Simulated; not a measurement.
# Bands, cutoff and cost in G0W0 for SrZrO3 (P4mm)

Wanted: a G0W0 gap for SrZrO3 (P4mm) that is converged in bands and cutoff, or an estimate of the limit.

Main program and level: unnamed code; G0W0 on LDA, plane waves, PAW; PAW set soft_1.

## (1) The structure

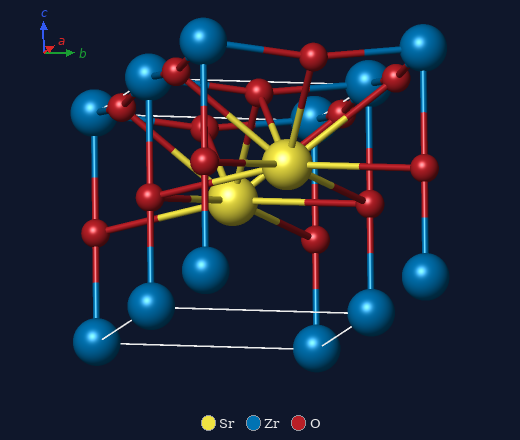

The starting structure, seen slightly off an axis (strontium yellow, zirconium blue, oxygen red). 2×1×1 cells are drawn. Some periodic images of atoms are drawn too.

The cell and positions are those that the Materials Project relaxed with its own functionals (PBE, PBE+U or r2SCAN), kept fixed.

## (2) 97 empty bands, screening to 69 eV

G0W0 replaces the xc potential by the self-energy, built once from these orbitals. Only a window of levels is corrected, while the sums run over the empty bands that the input names. This step takes PAW set soft_1 files.

Contents of input.yaml:

```yaml
crystal:
  lattice:
    - [4.176861, 0.0, 0.0]
    - [0.0, 4.176861, 0.0]
    - [0.0, 0.0, 4.274988]
  atoms:
    - { symbol: Sr, position: [0.5, 0.5, 0.558984] }
    - { symbol: Zr, position: [0.0, 0.0, 0.004599] }
    - { symbol: O, position: [0.0, 0.0, 0.479002] }
    - { symbol: O, position: [0.5, 0.0, 0.950708] }
    - { symbol: O, position: [0.0, 0.5, 0.950708] }
kpoints:
  mp_grid: { grid: [4, 4, 4] }
hamiltonian:
  xc: lda
  pseudopotentials: { kind: paw, paw: { folder: soft_1 }, xc_functional: pbe }
scf:
  occupations: { method: fixed }
gw:
  n_empty_bands: 97
  ecut_chi: 69
  qp_bands: [v2, c2]
  qp_kpoints: band_edges
  screening: { model: contour_deformation }
```

Started as:

```bash
$ dft run input.yaml --threads 3 --pin off --max-ram 92160MiB --backend cuda --events-out ev --progress --plain --runs-dir out --devices 1 --max-vram 13GiB
```

Numbers of over 12 decimals in the logs are rounded to 6 here.

The log of the run:

```text
GPUs: using 1 of 1 available (devices: 1).
Engine: dft, x86_64-unknown-linux-gnu
Pseudopotentials: kind: paw
Pseudopotential: Sr, paw, valence charge 10, recommended cutoff 420 eV (normal), soft_1/Sr.paw
Pseudopotential: Zr, paw, valence charge 12, recommended cutoff 420 eV (normal), soft_1/Zr.paw
Pseudopotential: O, paw, valence charge 6, recommended cutoff 420 eV (normal), soft_1/O.paw
Functional definition: SPW92
  exchange = slater_x
  correlation = pw_c
device memory: the entry about to start is reckoned to put 0.7 GiB on a device that reports 34.5 GiB free (of which the cap on the GPU budget leaves the run 13.0 GiB)
GPU FFT provider: cuFFT
GPU libraries: cuBLAS 13.8.2, cuFFT 12.4.0, cuSOLVER 12.3.4
Crystal: 5 atoms, lattice volume = 74.582 Å³
Basis set: ecut = 420 eV, 1407 PW (Γ)
Bands: 25, of which v1, the nominal top of the filled ones, is band 20 counted from 1 (19 counted from 0)
Symmetry: 8 space group operations
Space group: P4mm (ITA 99), of the structure as read, at distance tolerance 4.2e-5 Å
k-points: 18 of 64 (time reversal used)
Non-local potential: Sr, projectors of the file, l = 0: 3, l = 1: 2, l = 2: 2
Non-local potential: Zr, projectors of the file, l = 0: 3, l = 1: 2, l = 2: 2, l = 3: 1
Non-local potential: O, projectors of the file, l = 0: 2, l = 1: 2, l = 2: 1
PAW form: soft (Blöchl's): semilocal exchange-correlation on the pseudo side does not see the compensation charge
PAW frozen core: Sr, regenerated for the run's functional, and the local potential with it (the file was generated under x = pbe(κ = 0.804, μ = 0.219515), c = pbe(β = 0.066725))
PAW frozen core: Zr, regenerated for the run's functional, and the local potential with it (the file was generated under x = pbe(κ = 0.804, μ = 0.219515), c = pbe(β = 0.066725))
PAW frozen core: O, regenerated for the run's functional, and the local potential with it (the file was generated under x = pbe(κ = 0.804, μ = 0.219515), c = pbe(β = 0.066725))
PAW one-centre angular grid: Sr, 110 points (default); XC on 64 Gauss nodes
PAW one-centre angular grid: Zr, 590 points (default); XC on 64 Gauss nodes
PAW one-centre angular grid: O, 110 points (default); XC on 64 Gauss nodes
Initial density: superposition of atomic densities (chi_scale 0.1, normalization cell, long waves kept (reshape's long-wave potential 0.00 eV rms))
Initial wavefunctions: pseudopotential atomic-orbital guess
GPU buffer pool allocated for 27000 grid points (all kernels)
GPU transforms: local potential and band sums: pruned to the plane-wave sphere, on 27×27×30
Functional: x = slater, c = lda
SCF iter   1: F=—  HF=-9197.164175 eV  |F-HF|=—  |Δ(HF+E_count)|=         —  Δρ=5.83e-2  dr2=1.92e0  ethr=3.10e-3  ⟨swp⟩=5.4  Hψ=2167  notcnv=0  defer=35
preconditioner: auto → Resta (q_TF=auto, 2.459 Å⁻¹)  ε∞=4.3  [insulator: Δε(μ)=2.618 eV  Ē_g=12.875 eV  n_scr=18 (ndim 8)  ℏωp=23.6 eV  f_vac=0.000  ε∞_Penn≈4.3]
SCF iter   2: F=—  HF=-9196.807404 eV  |F-HF|=—  |Δ(HF+E_count)|=   3.57e-1  Δρ=2.54e-2  dr2=5.51e-1  ethr=3.10e-3  ⟨swp⟩=2.9  Hψ=935  notcnv=0  defer=38
SCF iter   3: F=—  HF=-9196.723156 eV  |F-HF|=—  |Δ(HF+E_count)|=   8.42e-2  Δρ=1.41e-2  dr2=1.35e-1  ethr=1.38e-3  ⟨swp⟩=3.0  Hψ=745  notcnv=0  defer=47
SCF iter   4: F=—  HF=-9196.697438 eV  |F-HF|=—  |Δ(HF+E_count)|=   2.57e-2  Δρ=3.24e-3  dr2=5.93e-3  ethr=3.38e-4  ⟨swp⟩=2.8  Hψ=886  notcnv=0  defer=51
SCF iter   5: F=—  HF=-9196.699266 eV  |F-HF|=—  |Δ(HF+E_count)|=   1.83e-3  Δρ=3.58e-3  dr2=7.78e-3  ethr=1.48e-5  ⟨swp⟩=2.6  Hψ=826  notcnv=0  defer=52
SCF iter   6: F=—  HF=-9196.697706 eV  |F-HF|=—  |Δ(HF+E_count)|=   1.56e-3  Δρ=2.86e-4  dr2=5.64e-5  ethr=1.48e-5  ⟨swp⟩=2.2  Hψ=691  notcnv=0  defer=50
SCF iter   7: F=—  HF=-9196.697716 eV  |F-HF|=—  |Δ(HF+E_count)|=   9.71e-6  Δρ=5.29e-5  dr2=2.50e-6  ethr=1.41e-7  ⟨swp⟩=2.5  Hψ=875  notcnv=0  defer=47
SCF iter   8: F=-9196.697716 eV  HF=-9196.697716 eV  |F-HF|=3.91e-9  |Δ(HF+E_count)|=   2.21e-8  Δρ=8.82e-6  dr2=6.86e-8  ethr=2.50e-10  ⟨swp⟩=10.1  Hψ=2582  notcnv=0
SCF 1 converged in 8 iterations: F = -9196.697716 eV  dr2 = 6.86e-8
  greatest PAW one-centre occupation: 0.994 electrons in one spin orbital (limit 2), on the Zr atom at site 1 (counted from 0), in its partial waves of l = 0
device memory: the entry about to start is reckoned to put 0.8 GiB on a device that reports 34.2 GiB free (of which the cap on the GPU budget leaves the run 13.0 GiB)
NSCF: frozen V_eff on 18 k-points, pencils in batches of 32, up to order 100
the band table was solved once the SCF had ended and its energy, with any forces and stress, was formed, with the checks that follow a solve (2160 applications of the Hamiltonian). They found nothing against the state; the energy, forces and stress were not computed again (output.eigenvalues in the input reference)
device memory: the entry about to start is reckoned to put 2.4 GiB on a device that reports 34.3 GiB free (of which the cap on the GPU budget leaves the run 13.0 GiB)
NSCF: frozen V_eff on 18 k-points
G₀W₀ screening: q 1/18
[... further progress lines ...]
SCF converged after 8 iterations
Free energy (F): -9196.697716 eV
Harris-Foulkes:  -9196.697716 eV  (|F-HF|=3.91e-9)
Internal energy: -9196.697716 eV  (E = F + TS)
E sigma→0 (E₀):  -9196.697716 eV
Fermi energy:    7.982274 eV
--- Per-component energies (eV) ---
  E_band       = -208.038416
  E_kinetic    = 1049.314264
  E_local      = -2375.523436  (includes V_loc(G=0)·N_el)
  E_nonlocal   = 475.101919
  E_hartree    = 763.635867
  E_xc         = -539.511101
  E_vxc        = -611.109903  (∫ρ·V_xc dr)
  E_paw        = -5904.920637  (= ΣΔE_a)
  E_vpaw       = -273.097783  (= ΣTr[D̂ρ^β])
  E_aug_tail   = 0.002313  (compensation charges beyond the density's cutoff)
  E_ewald      = -2665.752204
  E_core_change = 0.955299  (= ΣΔE_core)
  E_smearing   = -0.000000  (= −TS)
  E_closure    = 0.000000  (closes the sum)
  Σ components = -9196.697716   (vs F -9196.697716, Δ=0.00e0)
--- Band table (eV; the first three rows and the last of 18) ---
  k-point 0: bands = [... 16 lower, 6.9719, 7.4424, 7.4424, 7.6166, 11.2023, 11.7886, 11.7886, 12.0404, ... 1 higher]
  k-point 1: bands = [... 16 lower, 6.5710, 6.5710, 7.5332, 7.5332, 11.3523, 12.6859, 12.6859, 13.1117, ... 1 higher]
  k-point 2: bands = [... 16 lower, 6.3121, 6.3304, 7.5597, 7.5597, 11.5248, 13.7024, 13.7024, 14.4292, ... 1 higher]
  k-point 17: bands = [... 16 lower, 4.8700, 7.8374, 7.9710, 7.9710, 14.0868, 14.0868, 14.2671, 14.2979, ... 1 higher]
--- G₀W₀: contour deformation, 6 samples at zero and on the imaginary axis and 2 off it, 64 q-points, 97 empty bands' worth ---
  eigenvalues of the whole cell's RPA ε∞ on this k-mesh (on a slab, of 1 + 4πα/V) = 4.4448, 4.4475, 4.4475; static W/v taken at q = 0 is 0.224891
  gw.qp_kpoints: band_edges: 15 of 18 stored k-points solved, in 1 pass; an edge of the gap read off the rows below is read off those points alone
    valence top: of the k-points left out ik 9 came nearest to being solved in a further pass, in band 20 (counted from 1, as in the quasiparticle table): it holds the edge there only if its correction is more favourable than any solved in that band by at least 0.489 eV; those differ by 0.086 eV
    conduction bottom: of the k-points left out ik 4 came nearest to being solved in a further pass, in band 21 (counted from 1, as in the quasiparticle table): it holds the edge there only if its correction is more favourable than any solved in that band by at least 1.132 eV; those differ by 0.246 eV
    ik  band        ε_KS         Σx   Σc(E_QP)       V_xc       Z   E_QP_lin       E_QP  E_QP is
     0    19      7.4424   -25.7053     4.6531   -20.8597  0.7540     7.2493     7.2498  root
     0    20      7.6166   -26.4778     4.8492   -21.4309  0.7541     7.4183     7.4188  root
     0    21     11.2023    -9.5170    -4.6310   -15.6753  0.8118    12.7558    12.7296  root
     0    22     11.7886   -10.3540    -4.4479   -16.3463  0.8057    13.3604    13.3329  root
     1    19      7.5332   -26.1569     4.7777   -21.1787  0.7540     7.3322     7.3327  root
     1    20      7.5332   -26.1569     4.7777   -21.1787  0.7540     7.3322     7.3327  root
     1    21     11.3523    -9.7105    -4.7071   -15.9690  0.8095    12.9317    12.9036  root
     1    22     12.6859   -11.2853    -4.6021   -17.5311  0.7927    14.3662    14.3296  root
     2    19      7.5597   -26.3342     4.8140   -21.3200  0.7546     7.3590     7.3595  root
     2    20      7.5597   -26.3342     4.8140   -21.3200  0.7546     7.3590     7.3595  root
     2    21     11.5248    -9.9807    -4.8048   -16.3674  0.8064    13.1370    13.1066  root
     2    22     13.7024   -12.4353    -4.9985   -19.2070  0.7734    15.5314    15.4756  root
     3    19      7.2939   -25.3704     4.5989   -20.5501  0.7533     7.0719     7.0726  root
     3    20      7.5623   -26.4418     4.8500   -21.3858  0.7541     7.3557     7.3563  root
     3    21     11.8036   -10.4479    -4.4600   -16.4629  0.8053    13.3867    13.3585  root
     3    22     12.2733   -10.4720    -4.4207   -16.4736  0.8023    13.8843    13.8542  root
     5    19      7.3627   -26.2136     4.8020   -21.1783  0.7553     7.1287     7.1294  root
     5    20      7.5206   -24.6333     4.6095   -19.7438  0.7478     7.2395     7.2406  root
     5    21     12.5336   -11.4430    -4.7491   -17.8567  0.7905    14.2375    14.1982  root
     5    22     13.7214   -10.7236    -5.0927   -17.5195  0.7859    15.4731    15.4246  root
     6    19      7.2375   -25.4073     4.6409   -20.5307  0.7525     7.0011     7.0018  root
     6    20      7.5013   -26.4557     4.8801   -21.3554  0.7537     7.2805     7.2811  root
     6    21     12.0316   -10.7456    -4.6296   -16.9733  0.8017    13.6611    13.6297  root
     6    22     13.0914   -10.9193    -4.3431   -16.8742  0.7931    14.7384    14.7032  root
[...]
16    19      7.4867   -24.5302     4.6119   -19.6250  0.7478     7.1922     7.1934  root
    16    20      7.8140   -25.3401     4.6724   -20.4654  0.7489     7.6112     7.6117  root
    16    21     13.7624   -11.6296    -4.7659   -18.1125  0.7818    15.5276    15.4794  root
    16    22     13.7624   -11.6296    -4.7659   -18.1125  0.7818    15.5276    15.4794  root
    17    19      7.9710   -25.3463     4.6499   -20.4852  0.7488     7.7592     7.7598  root
    17    20      7.9710   -25.3463     4.6499   -20.4852  0.7488     7.7592     7.7598  root
    17    21     14.0868    -8.1417    -4.3787   -14.0400  0.8135    15.6362    15.6064  root
    17    22     14.0868    -8.1417    -4.3787   -14.0400  0.8135    15.6362    15.6064  root
```

It took 18 s on 1 × NVIDIA H100 80GB HBM3 (shared by 6 runs) with 3 threads of AMD EPYC 7R13 (Zen 3), shared host; peak memory 1.1 GiB; 22 s of CPU time.

Reading the cycles: dr2 is the Hartree energy of the density residual (eV), the measure of convergence; HF is the Harris–Foulkes estimate of the energy, which meets the free energy F at convergence.

Numbers from this step:

| Property | Result |
| --- | --- |
| bands summed | 117 |
| RPA ε∞ on this mesh (eigenvalues) | 4.445, 4.447, 4.447 |
| plane waves in the screening matrix | 93 |
| q-points in the mesh | 64 |
| G0W0 gap on the mesh | 4.958 eV |
| k of the valence top | 0, -0.5, -0.5 |
| k of the conduction bottom | 0, 0, 0 |
| starting gap on the mesh | 3.220 eV |
| Z at the valence top | 0.7489 |
| Z at the conduction bottom | 0.8118 |
| least direct G0W0 gap on the computed points | 5.311 eV |

The gap on the mesh goes from 3.22 eV to 4.96 eV, a correction of +1.74 eV. Between the two edge states, bare exchange in place of the xc potential would open the gap by 11.02 eV, and correlation takes back 9.28 eV.

## (3) 274 empty bands, screening to 138 eV

Bands and screening cutoff are moved together, since each hides the error of the other.

input.yaml, as its differences from that of step 2:

```diff
@@ -19,4 +19,4 @@
 gw:
-  n_empty_bands: 97
-  ecut_chi: 69
+  n_empty_bands: 274
+  ecut_chi: 138
   qp_bands: [v2, c2]
```

The log of the run:

```text
GPUs: using 1 of 1 available (devices: 1).
[...]
GPU FFT provider: cuFFT
GPU libraries: cuBLAS 13.8.2, cuFFT 12.4.0, cuSOLVER 12.3.4
Crystal: 5 atoms, lattice volume = 74.582 Å³
Basis set: ecut = 420 eV, 1407 PW (Γ)
Bands: 25, of which v1, the nominal top of the filled ones, is band 20 counted from 1 (19 counted from 0)
Symmetry: 8 space group operations
[...]
k-points: 18 of 64 (time reversal used)
[...]
GPU buffer pool allocated for 27000 grid points (all kernels)
[...]
SCF iter   1: F=—  HF=-9197.164175 eV  |F-HF|=—  |Δ(HF+E_count)|=         —  Δρ=5.83e-2  dr2=1.92e0  ethr=3.10e-3  ⟨swp⟩=5.4  Hψ=2167  notcnv=0  defer=35
[...]
SCF iter   8: F=-9196.697716 eV  HF=-9196.697716 eV  |F-HF|=3.91e-9  |Δ(HF+E_count)|=   2.21e-8  Δρ=8.82e-6  dr2=6.86e-8  ethr=2.50e-10  ⟨swp⟩=10.1  Hψ=2582  notcnv=0
SCF 1 converged in 8 iterations: F = -9196.697716 eV  dr2 = 6.86e-8
[...]
NSCF: frozen V_eff on 18 k-points, pencils in batches of 32, up to order 100
[...]
NSCF: frozen V_eff on 18 k-points
G₀W₀ screening: q 1/18
[... further progress lines ...]
SCF converged after 8 iterations
Free energy (F): -9196.697716 eV
[...]
Internal energy: -9196.697716 eV  (E = F + TS)
E sigma→0 (E₀):  -9196.697716 eV
Fermi energy:    7.982274 eV
[...]
--- Band table (eV; the first three rows and the last of 18) ---
  k-point 0: bands = [... 16 lower, 6.9719, 7.4424, 7.4424, 7.6166, 11.2023, 11.7886, 11.7886, 12.0404, ... 1 higher]
  k-point 1: bands = [... 16 lower, 6.5710, 6.5710, 7.5332, 7.5332, 11.3523, 12.6859, 12.6859, 13.1117, ... 1 higher]
  k-point 2: bands = [... 16 lower, 6.3121, 6.3304, 7.5597, 7.5597, 11.5248, 13.7024, 13.7024, 14.4292, ... 1 higher]
  k-point 17: bands = [... 16 lower, 4.8700, 7.8374, 7.9710, 7.9710, 14.0868, 14.0868, 14.2671, 14.2979, ... 1 higher]
[...]
bands read: the sum over 294 bands ends inside a degenerate multiplet in 1 slot, whose members it reads at an even weight; the widest, k=15: bands 294 to 295 (counted from 1) at 1/2 each
[...]
0    19      7.4424   -25.7053     4.3127   -20.8597  0.7481     6.9055     6.9095  root
     0    20      7.6166   -26.4778     4.4961   -21.4309  0.7487     7.0615     7.0657  root
     0    21     11.2023    -9.5170    -4.9126   -15.6753  0.8089    12.4650    12.4480  root
     0    22     11.7886   -10.3540    -4.7413   -16.3463  0.8022    13.0569    13.0395  root
     1    19      7.5332   -26.1569     4.4323   -21.1787  0.7480     6.9833     6.9874  root
     1    20      7.5332   -26.1569     4.4323   -21.1787  0.7480     6.9833     6.9874  root
     1    21     11.3523    -9.7105    -4.9950   -15.9690  0.8065    12.6338    12.6158  root
     1    22     12.6859   -11.2853    -4.9221   -17.5311  0.7883    14.0324    14.0095  root
[...]
17    19      7.9710   -25.3463     4.3433   -20.4852  0.7412     7.4495     7.4532  root
    17    20      7.9710   -25.3463     4.3433   -20.4852  0.7412     7.4495     7.4532  root
    17    21     14.0868    -8.1417    -4.6278   -14.0400  0.8105    15.3774    15.3573  root
    17    22     14.0868    -8.1417    -4.6278   -14.0400  0.8105    15.3774    15.3573  root
```

Wall time 29 s (1 × NVIDIA H100 80GB HBM3 (shared by 6 runs) with 3 threads); peak memory 1.4 GiB.

Numbers from this step:

```
bands summed                                 : 294
RPA ε∞ on this mesh (eigenvalues)            : 4.396, 4.405, 4.405
plane waves in the screening matrix          : 257
q-points in the mesh                         : 64
G0W0 gap on the mesh                         : 4.984 eV
k of the valence top                         : 0, -0.5, -0.5
k of the conduction bottom                   : 0, 0, 0
starting gap on the mesh                     : 3.220 eV
Z at the valence top                         : 0.7413
Z at the conduction bottom                   : 0.8089
least direct G0W0 gap on the computed points : 5.382 eV
```

Against the run with 4×4×4 mesh, 97 empty bands, screening to 69 eV, PAW set soft_1 files, the gap moves by +0.03 eV.

## (4) 590 empty bands, screening to 230 eV

input.yaml, as its differences from that of step 3:

```diff
@@ -19,4 +19,4 @@
 gw:
-  n_empty_bands: 274
-  ecut_chi: 138
+  n_empty_bands: 590
+  ecut_chi: 230.0
   qp_bands: [v2, c2]
```

The log of the run:

```text
GPUs: using 1 of 1 available (devices: 1).
[...]
GPU FFT provider: cuFFT
GPU libraries: cuBLAS 13.8.2, cuFFT 12.4.0, cuSOLVER 12.3.4
Crystal: 5 atoms, lattice volume = 74.582 Å³
Basis set: ecut = 420 eV, 1407 PW (Γ)
Bands: 25, of which v1, the nominal top of the filled ones, is band 20 counted from 1 (19 counted from 0)
Symmetry: 8 space group operations
[...]
k-points: 18 of 64 (time reversal used)
[...]
1    22     12.6859   -11.2853    -5.0734   -17.5311  0.7868    13.8758    13.8582  root
[...]
17    19      7.9710   -25.3463     4.1365   -20.4852  0.7371     7.2389     7.2465  root
    17    20      7.9710   -25.3463     4.1365   -20.4852  0.7371     7.2389     7.2465  root
    17    21     14.0868    -8.1417    -4.7535   -14.0400  0.8094    15.2476    15.2316  root
    17    22     14.0868    -8.1417    -4.7535   -14.0400  0.8094    15.2476    15.2316  root
[key lines of the parts left out:]
SCF converged after 8 iterations
Free energy (F): -9196.697716 eV
Fermi energy:    7.982274 eV
```

The job ended after 57 s (1 × NVIDIA H100 80GB HBM3 (shared by 6 runs) with 3 threads; peak memory 2.5 GiB).

Numbers from this step:

```
bands summed                                 : 610
RPA ε∞ on this mesh (eigenvalues)            : 4.379, 4.391, 4.391
plane waves in the screening matrix          : 603
G0W0 gap on the mesh                         : 5.071 eV
k of the valence top                         : 0, -0.5, -0.5
k of the conduction bottom                   : 0, 0, 0
starting gap on the mesh                     : 3.220 eV
least direct G0W0 gap on the computed points : 5.494 eV
```

Against the run with 4×4×4 mesh, 274 empty bands, screening to 138 eV, PAW set soft_1 files, the gap moves by +0.09 eV.

(Continued in part 2 of 2.)

[Paths, hosts, dates, memory and timing lines, banners, echoed tables and standing remarks are left out of the program output.]

[Logs are printed without paths, hosts, clocks, repeated set-up lines and the standing remarks that a program may print on its own settings, such as how far it seeks lower states.]

[Runs of the session that timed out or met a known fault of the program may be left out.]

[Cells called generated may have been cut or substituted from an entry of the Crystallography Open Database or the Materials Project.]

[Hosts, paths, dates, database ids (printed as entryN), source tags and the programs' standing remarks are cut or masked in the printed files.]
